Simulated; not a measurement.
# Functionals, potentials and the resistivity of MoP (P-6m2)

Aim: compare λ and ρ(T) of MoP (P-6m2) across functionals, potentials and cells. The first relaxation steps of the session are not shown, so no cell shown is the starting entry, unless a step says so.

Main program and level: unnamed code; DFT PBE, scalar-relativistic, plane waves, PAW; PAW set soft_1, in the first sound run; inputs show where later runs differ.

**Measured values to reproduce.**

“Extremely high conductivity observed in the triple point topological metal MoP” (2019, pmc:6554310) reports for MoP, by specific heat (single crystal grown by chemical vapor transport): Sommerfeld coefficient γ (electronic specific heat coefficient) 2.37 mJ/(mol K²).

## 1. The cell after earlier relaxation steps

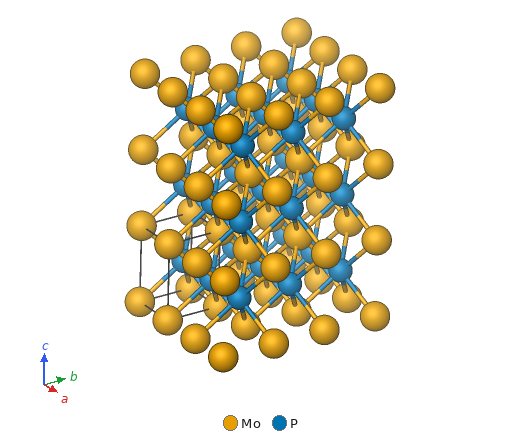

Start, viewed slightly off an axis; molybdenum orange, phosphorus blue. 3×3×3 cells are drawn. Bonds to atoms that aren't drawn are left out. Some periodic images of atoms are drawn too.

Coordinates:

```cif
data_structure
_symmetry_space_group_name_H-M 'P-6m2'
_symmetry_Int_Tables_number 187
_cell_length_a 3.2414
_cell_length_b 3.2414
_cell_length_c 3.1943
_cell_angle_alpha 90.000
_cell_angle_beta 90.000
_cell_angle_gamma 120.000
_cell_volume 29.07
loop_
_atom_site_label
_atom_site_type_symbol
_atom_site_symmetry_multiplicity
_atom_site_Wyckoff_symbol
_atom_site_fract_x
_atom_site_fract_y
_atom_site_fract_z
_atom_site_occupancy
Mo1 Mo 1 a 0.00000 0.00000 0.00000 1
P1 P 1 d 0.33333 0.66667 0.50000 1
```

## 2. Tight relaxation

Residual forces and stress shift phonon frequencies, so the cell is relaxed again, with tight thresholds and the mesh and smearing of this input. Earlier relaxation steps are not shown.

input.yaml reads:

```yaml
crystal:
  lattice:
    - [3.241448501, 0.0, 0.0]
    - [-1.6207242505, 2.8071767469, 0.0]
    - [0.0, 0.0, 3.1942583938]
  atoms:
    - { symbol: Mo, position: [0.0, 0.0, 0.0] }
    - { symbol: P, position: [0.3333333333, 0.6666666667, 0.5] }
kpoints:
  mp_grid: { grid: [12, 12, 10] }
hamiltonian:
  xc: pbe
  pseudopotentials: { kind: paw, paw: { folder: soft_1 } }
scf:
  occupations: { method: methfessel_paxton, width: 0.2 }
output:
  forces: true
  stress: true
  eigenvalues: true
relax:
  adjacent_minimum: "off"
  f_tol: 0.001
  max_steps: 60
  cell: { stress_tol: 0.01 }
```

On the command line:

```console
dft run input.yaml --threads 16 --pin off --max-ram 92160MiB --backend cuda --events-out ev --progress --plain --runs-dir out --max-vram 78GiB
```

Numbers of over 12 decimals in the logs are rounded to 6 here.

Output:

```text
[the first part of the log is left out]
  E_hartree    = 362.531248
  E_xc         = -251.006438
  E_vxc        = -283.342105  (∫ρ·V_xc dr)
  E_paw        = -3770.275881  (= ΣΔE_a)
  E_vpaw       = -167.586399  (= ΣTr[D̂ρ^β])
  E_aug_tail   = 0.000050  (compensation charges beyond the density's cutoff)
  E_ewald      = -1712.776771
  E_smearing   = -0.000284  (= −TS)
  E_closure    = 0.000000  (closes the sum)
  Σ components = -5713.098817   (vs F -5713.098817, Δ=0.00e0)
--- Forces (eV/Å), atoms counted from 1 ---
  atom   1  Mo     0.00000000    -0.00000000     0.00000000
  atom   2  P      0.00000000    -0.00000000     0.00000000
  max |Σ_I F_I| component: 2.96e-16 eV/Å
--- Stress (GPa, compression-positive) ---
        0.009711       0.000000       0.000000
        0.000000       0.009711       0.000000
        0.000000       0.000000      -0.002118
  P = ⅓ Tr σ = 0.0058 GPa (0.058 kbar)
--- Band table (eV; the first three rows and the last of 114) ---
  k-point 0: bands = ["-44.2208", "-18.3589", "-18.1645", "-18.1645", "3.1414", "12.8836", "13.6948", "13.6948", "16.3138", "17.2540", "17.2540", "21.0532", "21.0532", "22.4567"]
  k-point 1: bands = ["-44.2189", "-18.3870", "-18.1620", "-18.1620", "3.3017", "12.6777", "13.7702", "13.7702", "16.2466", "16.8618", "16.8618", "21.3419", "21.3419", "22.5973"]
  k-point 2: bands = ["-44.2140", "-18.4597", "-18.1557", "-18.1557", "3.7598", "11.9511", "13.9733", "13.9733", "16.1200", "16.1200", "16.4220", "21.4311", "21.4311", "22.9678"]
  k-point 113: bands = ["-44.1682", "-18.5647", "-18.3633", "-18.3352", "6.2040", "10.1921", "11.3175", "13.7671", "15.7034", "18.5106", "20.1865", "21.1100", "21.2264", "21.8674"]
--- Relaxed structure (2 steps of the walk, 2 accepted, 1 SCFs on fresh bases) ---
  F+E_penalty+E_count = -5713.09881660 eV   max|allowed force component| = 9.252e-18 eV/Å   (the final SCF, on the basis selected at the relaxed cell)
  cell:  # Å, volume = 29.0622 Å³
    - [3.241241, 0.0, 0.0]
    - [-1.620620, 2.806997, 0.0]
    - [0.0, 0.0, 3.194301]
  atoms:
    - { symbol: Mo, position: [0, -3.700743415524895e-17, 0.0] }
    - { symbol: P, position: [0.333333, 0.666667, 0.500000] }
```

It took 2 s on 1 × NVIDIA GB200 with 16 threads of Arm Neoverse V2, shared host; peak memory 1.1 GiB; 6.4 s of CPU time.

Little changed from the start: no atom moved by 0.005 Å and no cell edge by 0.1 %.

This step gave:

* pressure: 0.005768 GPa
* volume per atom: 14.53 Å³/atom
* metallic on mesh: yes
* gap on the k-mesh: 0 eV

The largest force is now zero by symmetry and the largest stress component 0.0097 GPa.

## 3. Relaxing tightly for phonons (LDA, PAW)

The cell is relaxed at this level, with tight thresholds.

This step: DFT LDA, scalar-relativistic, plane waves, PAW; PAW set soft_1.

Changes to input.yaml since step 2:

```diff
@@ -11,4 +11,4 @@
 hamiltonian:
-  xc: pbe
-  pseudopotentials: { kind: paw, paw: { folder: soft_1 } }
+  xc: lda
+  pseudopotentials: { kind: paw, paw: { folder: soft_1 }, xc_functional: pbe }
 scf:
```

Output:

```text
[the first part of the log is left out]
  E_xc         = -250.644683
  E_vxc        = -284.860807  (∫ρ·V_xc dr)
  E_paw        = -3629.646209  (= ΣΔE_a)
  E_vpaw       = -171.933091  (= ΣTr[D̂ρ^β])
  E_aug_tail   = 0.000043  (compensation charges beyond the density's cutoff)
  E_ewald      = -1737.616982
  E_core_change = 0.590167  (= ΣΔE_core)
  E_smearing   = -0.000133  (= −TS)
  E_closure    = -0.000000  (closes the sum)
  Σ components = -5570.410198   (vs F -5570.410198, Δ=0.00e0)
[...]
--- Stress (GPa, compression-positive) ---
       -0.004167       0.000000      -0.000000
        0.000000      -0.004167      -0.000000
       -0.000000      -0.000000      -0.003841
  P = ⅓ Tr σ = -0.0041 GPa (-0.041 kbar)
--- Band table (eV; the first three rows and the last of 114) ---
[...]
--- Relaxed structure (5 steps of the walk, 5 accepted, 1 SCFs on fresh bases) ---
[...]
cell:  # Å, volume = 27.8399 Å³
    - [3.191523, 0.0, 0.0]
    - [-1.595762, 2.763940, 0.0]
    - [0.0, 0.0, 3.156025]
  atoms:
    - { symbol: Mo, position: [0, -3.7007434155248937e-17, 0.0] }
    - { symbol: P, position: [0.333333, 0.666667, 0.5] }
```

Run time: 3.3 s. Hardware: 1 × NVIDIA GB200 with 16 threads; peak memory 1.1 GiB.

Step by step:

| step | energy less that of the first step (eV) | largest force component (eV/Å) | pressure (GPa) | volume (Å³) |
| --- | --- | --- | --- | --- |
| 1 | 0.0000 | 0.0000 | -9.71 | 29.07 |
| 2 | -0.0317 | 0.0000 | 3.56 | 27.40 |
| 3 | -0.0381 | 0.0000 | -0.07 | 27.87 |
| 4 | -0.0384 | 0.0000 | -0.03 | 27.84 |
| 5 | -0.0384 | 0.0000 | 0.00 | 27.84 |
| 6 | -0.0383 | 0.0000 | 0.00 | 27.84 |

The log counts 1 steps on a newly chosen plane-wave basis, not all of them marked here; energy and pressure can jump at such steps.

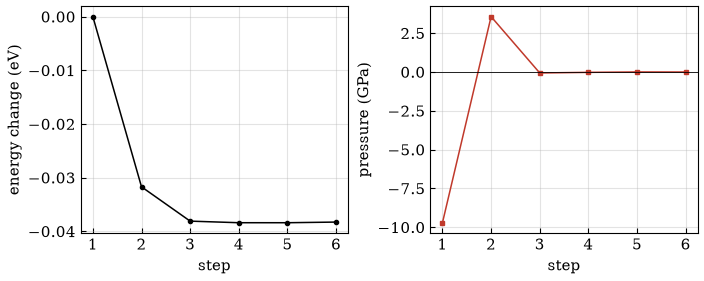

Energy and pressure along the relaxation.

| conventional cell, symmetrised | before | after | change |
| --- | --- | --- | --- |
| a (Å) | 3.241 | 3.192 | -1.5 % |
| b (Å) | 3.241 | 3.192 | -1.5 % |
| c (Å) | 3.194 | 3.156 | -1.2 % |
| volume (Å³/atom) | 14.53 | 13.92 | -4.2 % |

The relaxed structure:

```xyz
2
Lattice="3.1915 0.0000 0.0000 -1.5958 2.7639 0.0000 0.0000 0.0000 3.1560" Properties=species:S:1:pos:R:3 pbc="T T T"
Mo    0.0000    0.0000    0.0000
P     0.0000    1.8426    1.5780
```

Numbers from this step:

```yaml
pressure: -0.004058 GPa
volume_per_atom: 13.92 Å³/atom
```

The largest force is now zero by symmetry and the largest stress component 0.0042 GPa, small enough for phonons.

(Part 1 of 4 ends here.)

[Logs are printed without paths, hosts, clocks, repeated set-up lines and the standing remarks that a program may print on its own settings, such as how far it seeks lower states.]

[Hosts, paths, dates, database ids (printed as entryN), source tags and the programs' standing remarks are cut or masked in the printed files.]
